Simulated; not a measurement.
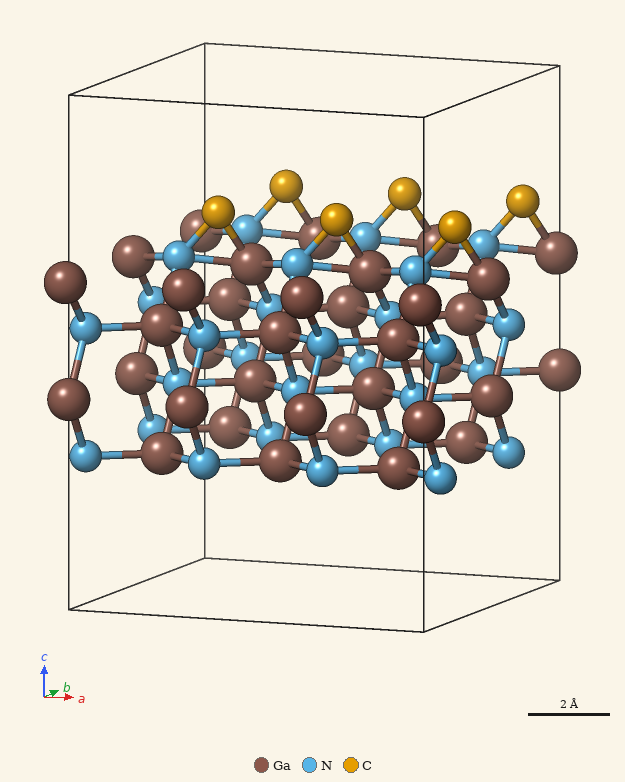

*The structure as given in the input (ball-and-stick view of the 3 × 2 repeat of the cell, with the vacuum cut short, seen slightly off an axis). An atom can appear more than once, as a periodic image.*

## Ga₄CN₄: single-point calculation (part 1 of 3)

- system: Ga₄CN₄ (slab, 9 atoms in the cell)
- method: DFT PBEsol, scalar-relativistic, plane waves, PAW, PAW set soft_1, spin-polarised

The structure derives from a Materials Project entry. Figures and captions count atoms from 1; the log counts them from 0 in places.

### The input
```yaml
crystal:
  lattice:
    - [3.1808233639, 0.0, 0.0]
    - [0.0, 4.4983635407, 0.0]
    - [0.0, 0.0, 21.7974273702]
  atoms:
    - { symbol: Ga, position: [0.5, 0.5, 0.1835078944] }
    - { symbol: "N", position: [0.0, 0.25, 0.1835078944] }
    - { symbol: Ga, position: [0.0, 0.0, 0.2564711691] }
    - { symbol: "N", position: [0.5, 0.75, 0.2564711691] }
    - { symbol: Ga, position: [0.5, 0.4941215227, 0.3318572234] }
    - { symbol: "N", position: [0.0, 0.2524281737, 0.3313218157] }
    - { symbol: Ga, position: [0.0, 0.9493668018, 0.3931848484] }
    - { symbol: "N", position: [0.5, 0.7485526293, 0.4035993432] }
    - { symbol: C, position: [0.8333333333, 0.7485526293, 0.4577341721], spin: 2.0 }
basis:
  ecutwfc: 420
kpoints:
  mp_grid: { grid: [8, 6, 1] }
hamiltonian:
  xc: pbesol
  pseudopotentials: { kind: paw, paw: { folder: soft_1 } }
scf:
  occupations: { method: gaussian, width: 0.05 }
output:
  forces: true
  eigenvalues: true
  populations: true
  write_density: true
  write_potential: true
  elf: true
  volumetric_format: npy
magnetization:
  spin_polarized: true
efield:
  axis: 3
  dipole_correction: true
  ramp_width: 0.04
```

Run as:
```bash
dft run input.yaml --threads 2 --pin off --max-ram 6144MiB --backend cpu --events-out ev --progress --plain --runs-dir out
```

### Output
```
Warning: [file] the record states the generating functional pbe (its physics header spells it `PBE`), which answers neither for hamiltonian.xc's functional nor for the pbesol family's — results may be inconsistent (PPs are generated against a specific XC)
Warning: [file] the record states the generating functional pbe (its physics header spells it `PBE`), which answers neither for hamiltonian.xc's functional nor for the pbesol family's — results may be inconsistent (PPs are generated against a specific XC)
Warning: [file] the record states the generating functional pbe (its physics header spells it `PBE`), which answers neither for hamiltonian.xc's functional nor for the pbesol family's — results may be inconsistent (PPs are generated against a specific XC)
Engine: dft, aarch64-unknown-linux-gnu
Pseudopotentials: kind: paw
Pseudopotential: Ga, paw, valence charge 13, recommended cutoff 420 eV (normal), [file]
Pseudopotential: N, paw, valence charge 5, recommended cutoff 420 eV (normal), [file]
Pseudopotential: C, paw, valence charge 4, recommended cutoff 420 eV (normal), [file]
Functional definition: PBEsol
  exchange = pbesol_x
  correlation = pbesol_c
Crystal: 9 atoms, lattice volume = 311.888 Å³
Basis set: ecut = 420 eV, 6101 PW (Γ), exchange–correlation on 48×64×300 points (8 copies of the dense FFT grid, shifted against one another)
Bands: 48, of which v1, the nominal top of the filled ones, is band 38 counted from 1 (37 counted from 0)
Symmetry: 1 space group operations
k-points: 26 of 48 (time reversal used)
Non-local potential: Ga, projectors of the file, l = 0: 2, l = 1: 2, l = 2: 3, l = 3: 1
Non-local potential: N, projectors of the file, l = 0: 2, l = 1: 2, l = 2: 1
Non-local potential: C, projectors of the file, l = 0: 2, l = 1: 2, l = 2: 1
PAW form: soft (Blöchl's): semilocal exchange-correlation on the pseudo side does not see the compensation charge
PAW frozen core: Ga, regenerated for the run's functional, and the local potential with it (the file was generated under x = pbe(κ = 0.804, μ = 0.2195149727645171), c = pbe(β = 0.06672455060314922))
PAW frozen core: N, regenerated for the run's functional, and the local potential with it (the file was generated under x = pbe(κ = 0.804, μ = 0.2195149727645171), c = pbe(β = 0.06672455060314922))
PAW frozen core: C, regenerated for the run's functional, and the local potential with it (the file was generated under x = pbe(κ = 0.804, μ = 0.2195149727645171), c = pbe(β = 0.06672455060314922))
PAW one-centre angular grid: Ga, 590 points (default); XC on 64 Gauss nodes
PAW one-centre angular grid: N, 110 points (default); XC on 64 Gauss nodes
PAW one-centre angular grid: C, 110 points (default); XC on 64 Gauss nodes
Initial density: superposition of atomic densities (neutral atoms: chi_scale 0, normalization atom)
Starting moments: Σ|m| = 2 μB on 1 of 9 sites
Initial wavefunctions: pseudopotential atomic-orbital guess
Functional: x = pbesol(κ = 0.804, μ = 0.12345679012345678), c = pbesol(β = 0.046)
```

Time and hardware: the PBEsol single point behind this (9 atoms in its input) took 1.7 min (wall time) on 2 threads of Arm Neoverse V2, with a peak memory of 0.85 GiB. The host was shared, and the program was a development build.
